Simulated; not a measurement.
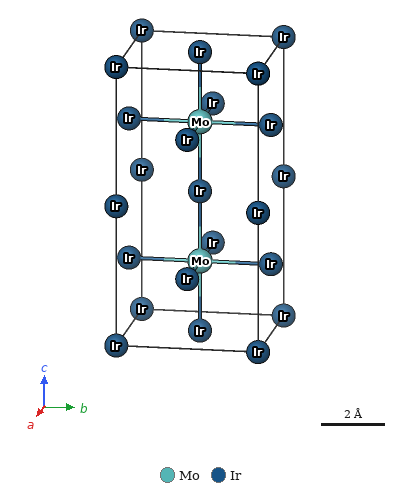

Figure 1. The structure as given in the input (ball-and-stick view of the cell of the calculation, seen slightly off an axis). An atom can appear more than once, as a periodic image.

Single-point calculation, with input and output: MoIr$_{4}$

System: MoIr$_{4}$ (Pm-3m, 10 atoms in the cell).
Method: DFT PBE, scalar-relativistic, plane waves, PAW, no spin polarisation.

The structure was made by a generator, so it may or may not be a known phase.

## Log
```
Engine: dft, x86_64-unknown-linux-gnu
Pseudopotentials: kind: paw
Pseudopotential: Mo, paw, valence charge 14, recommended cutoff 420 eV (normal), Mo.paw
Pseudopotential: Ir, paw, valence charge 17, recommended cutoff 420 eV (normal), Ir.paw
Functional definition: PBE
  parameter kappa = 0.804
  parameter beta = 0.06672455060314922
  exchange = pbe_x(kappa = kappa, mu = beta*pi^2/3)
  correlation = pbe_c(beta = beta)
Crystal: 10 atoms, lattice volume = 197.484 Å³
Basis set: ecut = 420 eV, 3871 PW (Γ), exchange–correlation on 64×64×128 points (8 copies of the dense FFT grid, shifted against one another)
Bands: 99, of which v1, the nominal top of the filled ones, is band 82 counted from 1 (81 counted from 0)
Symmetry: 32 space group operations
Space group: Pm-3m (ITA 221), of the structure as read, at distance tolerance 5.8e-5 Å
k-points: 30 of 144
Non-local potential: Mo, projectors of the file, l = 0: 3, l = 1: 2, l = 2: 2, l = 3: 1
Non-local potential: Ir, projectors of the file, l = 0: 3, l = 1: 2, l = 2: 2, l = 3: 1
PAW form: soft (Blöchl's): semilocal exchange-correlation on the pseudo side does not see the compensation charge
PAW one-centre angular grid: Mo, 590 points (default); XC on 64 Gauss nodes
PAW one-centre angular grid: Ir, 590 points (default); XC on 64 Gauss nodes
Initial density: superposition of atomic densities (neutral atoms: chi_scale 0, normalization atom), corrected by the library's trained network
Initial wavefunctions: pseudopotential atomic-orbital guess
Functional: x = pbe(κ = 0.804, μ = 0.2195149727645171), c = pbe(β = 0.06672455060314922)
SCF iter   1: F=—  HF=-105374.246552 eV  |F-HF|=—  |Δ(HF+E_count)|=         —  Δρ=1.38e-2  dr2=2.94e-1  ethr=1.77e-3  ⟨swp⟩=5.3  Hψ=9857  notcnv=0
preconditioner: auto → Kerker (q_TF=auto, 2.645 Å⁻¹)  [metal: Δε(μ)=0.003 eV  Ē_g=4.661 eV  σ=0.200 eV  W_gap=0.01  n_scr=54 (ndim 8)  ℏωp=24.2 eV  f_vac=0.000  D(μ)=15.90/eV (n_scr^D=174)]
SCF iter   2: F=—  HF=-105374.215209 eV  |F-HF|=—  |Δ(HF+E_count)|=   3.13e-2  Δρ=6.97e-3  dr2=7.89e-2  ethr=1.79e-4  ⟨swp⟩=1.0  Hψ=3420  notcnv=0
SCF iter   3: F=—  HF=-105374.204097 eV  |F-HF|=—  |Δ(HF+E_count)|=   1.11e-2  Δρ=8.06e-4  dr2=2.18e-3  ethr=4.81e-5  ⟨swp⟩=2.1  Hψ=3363  notcnv=0
SCF iter   4: F=—  HF=-105374.203785 eV  |F-HF|=—  |Δ(HF+E_count)|=   3.12e-4  Δρ=2.29e-4  dr2=1.79e-4  ethr=1.33e-6  ⟨swp⟩=2.2  Hψ=3677  notcnv=0
SCF iter   5: F=—  HF=-105374.203785 eV  |F-HF|=—  |Δ(HF+E_count)|=   4.47e-8  Δρ=5.86e-5  dr2=8.07e-6  ethr=1.09e-7  ⟨swp⟩=2.0  Hψ=3910  notcnv=0
SCF iter   6: F=—  HF=-105374.204276 eV  |F-HF|=—  |Δ(HF+E_count)|=   4.91e-4  Δρ=1.94e-5  dr2=9.32e-7  ethr=4.92e-9  ⟨swp⟩=1.9  Hψ=3142  notcnv=0
SCF iter   7: F=-105374.204276 eV  HF=-105374.204276 eV  |F-HF|=1.17e-8  |Δ(HF+E_count)|=   2.75e-7  Δρ=6.38e-6  dr2=5.21e-8  ethr=6.10e-11  ⟨swp⟩=7.3  Hψ=11320  notcnv=0
SCF 1 converged in 7 iterations: F = -105374.204276 eV  dr2 = 5.21e-8
  greatest PAW one-centre occupation: 1.001 electrons in one spin orbital (limit 2), on the Ir atom at site 9 (counted from 0), in its partial waves of l = 1
```

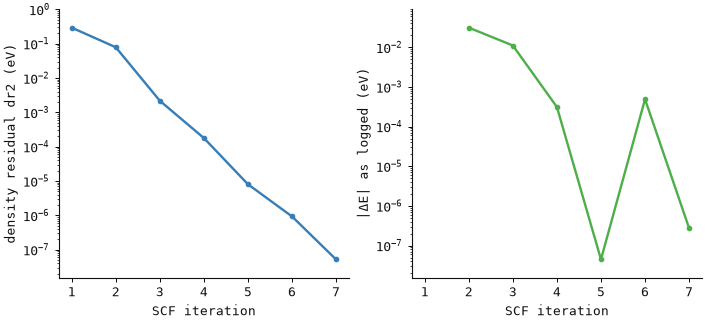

Figure 2. Convergence of the self-consistent field: density residual dr2 and size of the energy change against the SCF iteration. The residual falls at every step.

```
SCF converged after 7 iterations
Free energy (F): -105374.204276 eV
Harris-Foulkes:  -105374.204276 eV  (|F-HF|=1.17e-8)
Internal energy: -105373.882252 eV  (E = F + TS)
E sigma→0 (E₀):  -105374.043264 eV
Entropy (-TS):   -0.322024 eV (-32.202 meV/atom)
Fermi energy:    16.360586 eV
--- Per-component energies (eV) ---
  E_band       = -2021.111277
  E_kinetic    = 5871.751504
  E_local      = -15374.500904  (includes V_loc(G=0)·N_el)
  E_nonlocal   = 890.307032
  E_hartree    = 5790.396915
  E_xc         = -2491.491583
  E_vxc        = -2831.943981  (∫ρ·V_xc dr)
  E_paw        = -80199.734639  (= ΣΔE_a)
  E_vpaw       = -2157.517589  (= ΣTr[D̂ρ^β])
  E_aug_tail   = 0.000585  (compensation charges beyond the density's cutoff)
  E_ewald      = -19860.611164
  E_smearing   = -0.322024  (= −TS)
  E_closure    = -0.000000  (closes the sum)
  Σ components = -105374.204276   (vs F -105374.204276, Δ=0.00e0)
--- Forces (eV/Å), atoms counted from 1 ---
  atom   1  Mo     0.00000000     0.00000000     0.00000000
  atom   2  Mo     0.00000000     0.00000000     0.00000000
  atom   3  Ir     0.00000000     0.00000000     0.00000000
  atom   4  Ir    -0.00000000    -0.00000000    -0.00000000
  atom   5  Ir     0.00000000     0.00000000     0.00000000
  atom   6  Ir     0.00000000     0.00000000     0.00000000
  atom   7  Ir     0.00000000     0.00000000     0.00000000
  atom   8  Ir     0.00000000     0.00000000     0.00000000
  atom   9  Ir     0.00000000     0.00000000     0.00000000
  atom  10  Ir    -0.00000000    -0.00000000    -0.00000000
  max |Σ_I F_I| component: 3.23e-29 eV/Å
--- Stress (GPa, compression-positive) ---
        0.260120      -0.000000       0.000000
       -0.000000       0.346863       0.000000
        0.000000      -0.000000       0.346863
  P = ⅓ Tr σ = 0.3179 GPa (3.179 kbar)
--- Band table (eV; the first three rows and the last of 30) ---
  k-point 0: bands = ["-75.4320", "-75.4306", "-75.4262", "-75.4251", "-75.4226", "-75.4226", "-74.7572", "-74.7572", "-45.2585", "-45.2429", "-32.9475", "-32.9356", "-32.9356", "-32.9342", "-32.9342", "-32.8462", "-32.1379", "-32.1379", "-32.1365", "-32.1355", "-32.1355", "-32.1349", "-32.1295", "-32.1295", "-32.1270", "-32.1270", "-32.1251", "-32.1248", "-31.6186", "-31.6186", "-31.6177", "-31.6177", "-31.6152", "-31.6129", "-19.5845", "-19.3366", "-19.3319", "-19.3319", "-19.3261", "-19.3261", "8.9114", "9.8360", "9.8467", "9.8588", "9.9136", "10.2179", "10.2179", "10.2232", "10.3598", "11.3627", "11.3627", "11.5478", "11.8485", "12.4789", "12.6961", "12.6971", "13.4696", "13.4696", "13.6103", "13.7675", "14.0264", "14.0795", "14.0827", "14.0827", "14.1992", "14.8938", "14.8938", "15.3242", "15.3242", "15.3314", "15.5875", "15.8451", "15.8451", "15.8495", "15.8507", "16.1707", "16.1735", "16.1855", "16.3976", "16.8298", "16.8396", "16.8435", "16.8435", "16.8609", "17.7073", "17.7079", "17.7079", "17.8260", "18.6495", "18.6495", "18.6561", "18.6586", "19.7895", "19.8263", "19.8263", "19.8319", "20.2319", "20.9827", "21.5898"]
  k-point 1: bands = ["-75.4318", "-75.4309", "-75.4260", "-75.4252", "-75.4226", "-75.4226", "-74.7572", "-74.7572", "-45.2562", "-45.2452", "-32.9354", "-32.9354", "-32.9344", "-32.9344", "-32.9328", "-32.8612", "-32.1376", "-32.1376", "-32.1362", "-32.1360", "-32.1360", "-32.1350", "-32.1290", "-32.1290", "-32.1273", "-32.1273", "-32.1251", "-32.1248", "-31.6185", "-31.6185", "-31.6178", "-31.6178", "-31.6148", "-31.6132", "-19.5484", "-19.3731", "-19.3310", "-19.3310", "-19.3269", "-19.3269", "9.0503", "9.6929", "9.8671", "9.9058", "10.0620", "10.2421", "10.3348", "10.3348", "10.3386", "11.1051", "11.1051", "11.2679", "11.9232", "12.6035", "12.7306", "12.7889", "13.1121", "13.4057", "13.8137", "13.8481", "13.8481", "14.0342", "14.1454", "14.1454", "14.6434", "14.6434", "14.7417", "15.4717", "15.4717", "15.5757", "15.6382", "15.6382", "15.7046", "15.8497", "15.8506", "16.0637", "16.1680", "16.1850", "16.3062", "16.5002", "16.5002", "16.8426", "16.8577", "16.8615", "17.6746", "17.9129", "18.2961", "18.2961", "18.4986", "18.7235", "18.7235", "18.9863", "19.7068", "19.7068", "19.7957", "19.8256", "20.4175", "20.8096", "20.8096"]
  k-point 2: bands = ["-75.4314", "-75.4314", "-75.4256", "-75.4256", "-75.4226", "-75.4226", "-74.7572", "-74.7572", "-45.2507", "-45.2507", "-32.9349", "-32.9349", "-32.9349", "-32.9349", "-32.8972", "-32.8972", "-32.1369", "-32.1369", "-32.1369", "-32.1369", "-32.1356", "-32.1356", "-32.1281", "-32.1281", "-32.1281", "-32.1281", "-32.1249", "-32.1249", "-31.6181", "-31.6181", "-31.6181", "-31.6181", "-31.6140", "-31.6140", "-19.4609", "-19.4609", "-19.3290", "-19.3290", "-19.3290", "-19.3290", "9.3691", "9.3691", "9.8867", "9.8867", "10.2892", "10.2892", "10.6506", "10.6506", "10.6625", "10.6625", "10.6625", "10.6625", "12.2180", "12.2180", "12.7930", "12.7930", "13.0509", "13.0509", "13.9244", "13.9244", "14.3196", "14.3196", "14.3196", "14.3196", "14.6732", "14.6732", "14.6732", "14.6732", "15.5125", "15.5125", "15.8501", "15.8501", "15.9966", "15.9966", "16.0254", "16.0254", "16.0868", "16.0868", "16.0868", "16.0868", "16.1870", "16.1870", "16.8501", "16.8501", "18.1688", "18.1688", "18.7401", "18.7401", "18.8218", "18.8218", "18.8218", "18.8218", "19.8106", "19.8106", "19.8806", "19.8806", "19.8806", "19.8806", "21.0293"]
  k-point 29: bands = ["-75.4307", "-75.4307", "-75.4241", "-75.4241", "-75.4241", "-75.4241", "-74.7572", "-74.7572", "-45.2818", "-45.2818", "-32.8973", "-32.8973", "-32.8453", "-32.8453", "-32.8218", "-32.8218", "-32.1610", "-32.1610", "-32.1552", "-32.1552", "-32.1552", "-32.1552", "-32.1118", "-32.1118", "-32.1118", "-32.1118", "-32.1016", "-32.1016", "-31.6179", "-31.6179", "-31.6179", "-31.6179", "-31.6137", "-31.6137", "-19.5829", "-19.5829", "-19.5829", "-19.5829", "-19.4728", "-19.4728", "11.1552", "11.1552", "11.6511", "11.6511", "11.6511", "11.6511", "12.1854", "12.1854", "12.4119", "12.4119", "12.6441", "12.6441", "12.6441", "12.6441", "13.7373", "13.7373", "13.9492", "13.9492", "14.0064", "14.0064", "14.0064", "14.0064", "14.2257", "14.2257", "14.3408", "14.3408", "14.3408", "14.3408", "14.5750", "14.5750", "14.8913", "14.8913", "14.9237", "14.9237", "15.6481", "15.6481", "15.6481", "15.6481", "15.9361", "15.9361", "16.1649", "16.1649", "16.2236", "16.2236", "16.2887", "16.2887", "16.5436", "16.5436", "16.5436", "16.5436", "17.6409", "17.6409", "17.7623", "17.7623", "17.9831", "17.9831", "17.9831", "17.9831", "21.0499"]
```

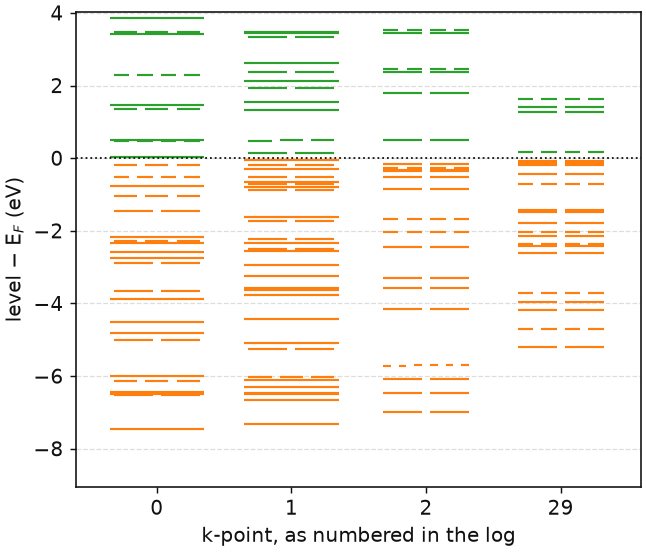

Figure 3. Kohn–Sham levels near the Fermi level (dotted) at the few k-points that the log prints; levels within 0.02 eV of each other stand side by side. The system is metallic on the full mesh.

This output came from the following input.

## Input file
```yaml
crystal:
  lattice:
    - [0.0, 4.6220451485, 0.0]
    - [0.0, 0.0, 4.6220451485]
    - [9.244090297, 0.0, 0.0]
  atoms:
    - { symbol: Mo, position: [0.5, 0.5, 0.25] }
    - { symbol: Mo, position: [0.5, 0.5, 0.75] }
    - { symbol: Ir, position: [0.0, 0.0, 0.0] }
    - { symbol: Ir, position: [0.0, 0.0, 0.5] }
    - { symbol: Ir, position: [0.5, 0.0, 0.25] }
    - { symbol: Ir, position: [0.5, 0.0, 0.75] }
    - { symbol: Ir, position: [0.0, 0.5, 0.25] }
    - { symbol: Ir, position: [1.0, 0.5, 0.75] }
    - { symbol: Ir, position: [0.5, 0.5, 0.0] }
    - { symbol: Ir, position: [0.5, 0.5, 0.5] }
basis:
  ecutwfc: 420
kpoints:
  mp_grid: { grid: [6, 6, 4] }
hamiltonian:
  xc: pbe
scf:
  occupations: { method: gaussian, width: 0.2 }
  lower_state_search: "off"
output:
  forces: true
  stress: true
  eigenvalues: true
```

Run as:
```bash
dft run input.yaml --threads 1 --pin off --max-ram 2560MiB --backend cpu --events-out ev --progress --plain --runs-dir out
```

## Results in brief

| quantity | value |
| --- | --- |
| outcome | converged |
| space group (tolerance 0.01 Å) | Pm-3m (221) |
| electrons treated | 164 |
| free energy | −105374.2043 eV |
| Fermi energy | 16.361 eV |
| gap on the k-point mesh | none (metallic) |
| pressure | 0.32 GPa |
| largest force (length of the vector) | under 0.001 eV/Å |
| hardware | 1 thread of Intel Xeon @ 2.50GHz (Skylake/Cascade Lake), 189 GiB of memory available, shared host |
| wall time | 44 s |
| peak memory | 0.71 GiB |

## Notes

Spin–orbit coupling is left out, which matters for Ir.
